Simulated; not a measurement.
# The substitutional impurity S_Br in KBr (Fm-3m) at charge −1, part 2 of 2

Aim: the structure, spin and electronic states of S_Br in KBr (Fm-3m) with charge −1. The model is a cell of 64 host atoms with 1 Br taken out and 1 S put in.

Plane-wave PAW DFT, PBE; relaxation and single points of a defect supercell at fixed charge in a uniform background.

So far: Set-up; Relaxing the atoms, PBE.

**3. Single point**

Level of this step: plane-wave PAW DFT, PBE; single point of a charged defect supercell on the structure relaxed with PBE; PAW set soft_1.

This run also reports how far each state near the gap is spread.

Contents of qm1.point/input.yaml:

```yaml
crystal:
  checkpoint: "../qm1.relax_smeared.run"
  host: checkpoint
total_charge: -1
basis:
  ecutwfc: 420
  xc_grid: 2
hamiltonian:
  xc: pbe
  pseudopotentials: { kind: paw, paw: { folder: soft_1 } }
kpoints:
  mp_grid: { grid: [1, 1, 1] }
scf:
  occupations: { method: fermi_dirac, width: 0.01 }
  max_iter: 60
output:
  forces: true
  eigenvalues: true
  charged_corrections:
    epsilon: 2.5
    static_epsilon: 5.66
    defect_position: [0.25, 0.5, 0.5]
  eigenstates: { localisation: true }
  populations: true
  band_densities: [{ bands: [v1, v1] }, { bands: [c1, c1] }]
  write_density: true
  write_potential: true
  volumetric_format: npy
checkpoint:
  read: "../qm1.relax_smeared.run"
  write: "../qm1.point.run"
  compress: false
  write_wavefunctions: false
  write_every: 100000
```

Started as:

```
> dft run input.yaml --threads 4 --pin off --max-ram 7536MiB --backend cpu --events-out ev --progress --plain --runs-dir out
```

Numbers of over 12 decimals in the logs are rounded to 6 here.

Output:

```text
[...]
crystal.checkpoint: the structure is that of <dir>, a `relax` run, at its step 5: its result, under pbe at a charge of -1 e; 64 atoms read, 0 with a starting moment; crystal.structure_sha256 for this input is
[...]
Crystal: 64 atoms, lattice volume = 2407.021 Å³
Basis set: ecut = 420 eV, 47089 PW (Γ), exchange–correlation on 180×180×180 points (8 copies of the dense FFT grid, shifted against one another)
Bands: 320, of which v1, the nominal top of the filled ones, is band 256 counted from 1 (255 counted from 0)
Symmetry: 1 space group operations
[...]
k-points: 1
[...]
SCF iter   1: F=—  HF=-136497.901484 eV  |F-HF|=—  |Δ(HF+E_count)|=         —  Δρ=9.55e-7  dr2=1.76e-8  ethr=1.09e-11  ⟨swp⟩=5.0  Hψ=788  notcnv=0
[...]
SCF iter   2: F=-136497.901484 eV  HF=-136497.901484 eV  |F-HF|=1.15e-8  |Δ(HF+E_count)|=   2.56e-8  Δρ=4.84e-7  dr2=3.00e-9  ethr=3.44e-12  ⟨swp⟩=7.0  Hψ=1655  notcnv=0
SCF 1 converged in 2 iterations: F = -136497.901484 eV  dr2 = 3.00e-9
[...]
SCF converged after 2 iterations
Free energy (F): -136497.901484 eV
[...]
Internal energy: -136497.901484 eV  (E = F + TS)
E sigma→0 (E₀):  -136497.901484 eV
Fermi energy:    4.008450 eV
[...]
--- Forces (eV/Å), atoms counted from 1 ---
  atom   1  K     -0.00100175     0.00026491     0.00014131
  atom   2  K      0.00084292     0.00084073     0.00081309
  [... 9 atoms left out ...]
  atom  12  K     -0.00009164     0.00269243    -0.00033963
  [... 3 atoms left out ...]
  atom  16  Br    -0.00008997     0.00263075    -0.00207318
  [... 2 atoms left out ...]
  atom  19  K      0.00014125    -0.00005128     0.00184371
  [... 5 atoms left out ...]
  atom  25  K      0.00303646    -0.00008566    -0.00000223
  [... 1 atom left out ...]
  atom  27  K      0.00010310     0.00024018    -0.00314162
  atom  28  K      0.00001754    -0.00281320    -0.00021925
  atom  29  Br     0.00280657    -0.00010967    -0.00266404
  [... 1 atom left out ...]
  atom  31  S     -0.00120504    -0.00022657     0.00257542
  atom  32  Br    -0.00012557    -0.00286650    -0.00266517
  [... 24 atoms left out ...]
  atom  57  K     -0.00249567    -0.00004977    -0.00042561
  [... 7 atoms left out ...]
  max |Σ_I F_I| component: 1.09e-5 eV/Å
--- Charged-cell corrections in eV (Makov–Payne, q = -1.000 e, ε = 2.500 of the electrons, 5.660 with the ions) ---
[...]
E_corr1          = +0.609715  (monopole, q²α_M/2εL)
  F Makov-Payne    = n/a  (the rows are of the electrons' constant alone; dft place-levels tells what screens the charge)
[...]
--- Band table (eV) ---
[...]
--- Löwdin populations: 64 sites ---
  site symbol       q [e]
     0      K      8.2667
     1      K      8.2641
  [... 9 atoms left out ...]
    11      K      8.2788
  [... 3 atoms left out ...]
    15     Br      7.6877
  [... 2 atoms left out ...]
    18      K      8.2788
  [... 5 atoms left out ...]
    24      K      8.2788
  [... 1 atom left out ...]
    26      K      8.2788
    27      K      8.2788
    28     Br      7.6877
  [... 1 atom left out ...]
    30      S      7.2942
    31     Br      7.6877
  [... 24 atoms left out ...]
    56      K      8.2788
  [... 7 atoms left out ...]
  spilling = 0.003448 (of n_electrons = 512.000000)
--- Band densities, each state counted as filled ---
  window                                       electrons  max residual (eV)  cut levels
  bands: [v1, v1]                               2.000000             1.0e-9           1
  bands: [c1, c1]                               2.000000             2.6e-5           0
```

Wall time 13 s (4 threads of Arm Neoverse V2, shared host); peak memory 2.3 GiB.

States next to the filling edge at the first k-point, on the run's own zero (eigenstates.tsv). The participation number counts the atoms that a state is spread over, of 64; bands count from 0.

```
spin  band  energy (eV)  occupation  participation  largest share on  share
both   250        0.730        2.00           17.0              Br15   0.16
both   251        0.730        2.00           16.1              Br63   0.19
both   252        0.730        2.00           16.9              Br23   0.17
both   253        2.957        2.00            1.5               S31   0.81
both   254        2.957        2.00            1.5               S31   0.81
both   255        2.957        2.00            1.5               S31   0.81
both   256        5.049        0.00           62.4                K1   0.02
both   257        6.457        0.00           34.9               K10   0.08
both   258        6.457        0.00           36.1               K18   0.07
both   259        6.457        0.00           36.4                K2   0.06
both   260        6.474        0.00           37.5               K17   0.05
```

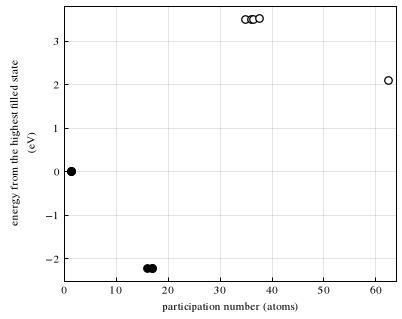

States next to the filling edge at the first k-point: energy against spread. Filled marks are occupied, open marks empty.

Under PBE at the zone centre alone, the highest filled state is spread over 2 of 64 atoms, and the lowest empty one, 2.09 eV above it, is spread over 62 of 64 atoms.

Löwdin populations of the atoms near the centre, and their excess over far atoms of the same element, which can also hold differences between inequivalent host sites (the log counts sites from 0):

```
atom  distance from the centre (Å)  electrons  excess
 S31                          0.00      7.294       -
 K27                          3.09      8.279   0.012
 K25                          3.09      8.279   0.012
 K12                          3.09      8.279   0.012
 K28                          3.09      8.279   0.012
 K57                          3.09      8.279   0.012
 K19                          3.09      8.279   0.012
Br16                          4.80      7.688  -0.001
```

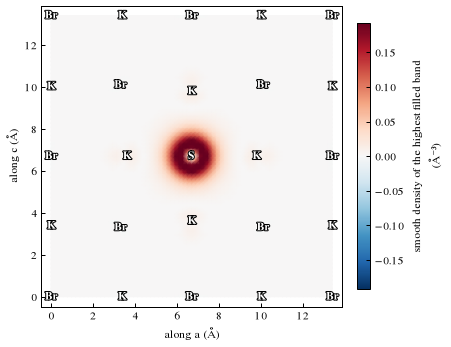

Smooth density of the highest filled band in the ac plane at fractional y = 0.500, through the centre, with atoms of K and Br and S within 0.45 Å of it.

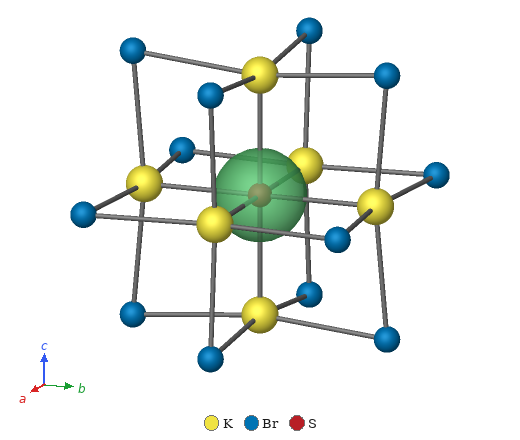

Surface of smooth density of the highest filled band = 0.08 Å⁻³, which holds about 50 % of the integral of its size. Atoms within 5.5 Å of the centre are drawn.

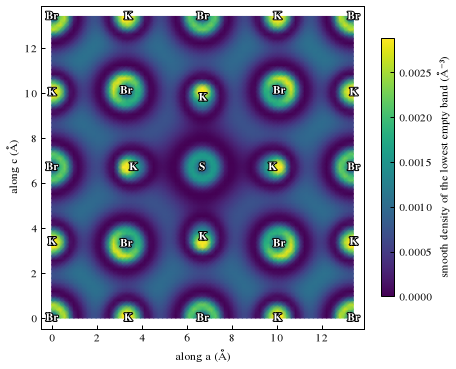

Smooth density of the lowest empty band in the ac plane at fractional y = 0.500, through the centre, with atoms of K and Br and S within 0.45 Å of it.

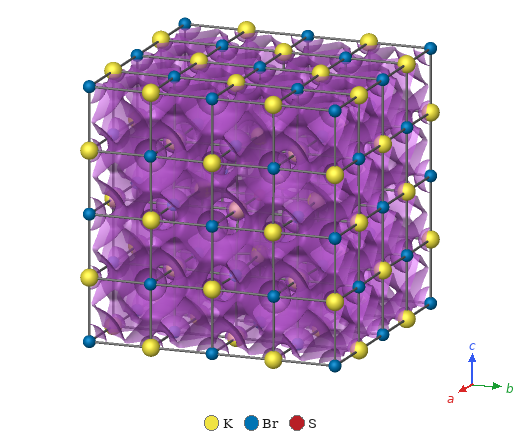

Surface of smooth density of the lowest empty band = 9.1e-4 Å⁻³, which holds about 70 % of the integral of its size.

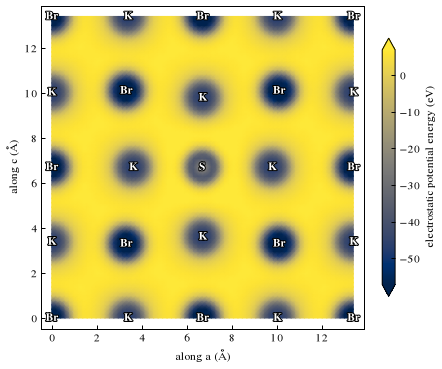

Electrostatic potential energy in the ac plane at fractional y = 0.500, through the centre, with atoms of K and Br and S within 0.45 Å of it. With pseudopotentials it is smooth inside the atoms' cores, unlike the true potential.

From the caveats of place-levels on the PBE run of this state at the zone centre alone, each cut to its opening words:

- charge −1: how wide its charge is, is not read beside other atoms or cores, and a band state would take no correction
- charge −1: its only k-point is the zone centre, where a defect's energies can be off by tenths of an eV or more

**4. Summary of results**

| Item | Value |
| --- | --- |
| charge | −1 |
| total moment | none, the run has no spin polarisation |
| energy gained in the first finished relaxation of this state as set up | 0.62 eV, from the randomly displaced start |
| largest displacement from the ideal sites | 0.26 Å |
| neighbours of S31 | K 3.09, K 3.09, K 3.09, K 3.09, K 3.09, K 3.09 Å |
| move of S31 off its site | 0.00 Å |
| highest filled state at the first k-point | spread over 2 of 64 atoms |
| lowest empty state at the first k-point | 2.09 eV above it, spread over 62 of 64 atoms |

In words: At charge −1 the cell relaxes by 0.62 eV from its start (a figure that depends in part on that start) in its first finished relaxation; after the last one (PBE) atoms stand up to 0.26 Å from the ideal sites; at the first k-point the highest filled state is spread over 2 of 64 atoms and the lowest empty one lies 2.09 eV above it. place-levels (PBE) holds charge −1 at 0 μB. The energy fell by 0.623 eV from the randomly displaced start; against the sites as typed, K27 ends farthest off, by 0.26 Å, once the mean shift is taken out. Keep in mind: sampling at the zone centre alone can move energies of charged and open-shell states by tenths of an eV or more in cells of this size; PBE makes the gap too small and tends to spread out bound carriers.

[Logs are printed without paths, hosts, clocks, repeated set-up lines and the standing remarks that a program may print on its own settings, such as how far it seeks lower states.]

[Hosts, paths, dates, database ids (printed as entryN), source tags and the programs' standing remarks are cut or masked in the printed files.]

[A defect's name tells the site on which it was built; relaxed atoms can leave that site.]

[For some hosts the program warned that the k-mesh of the response run may be too coarse for force constants and the static dielectric constant; such warnings are not shown here.]
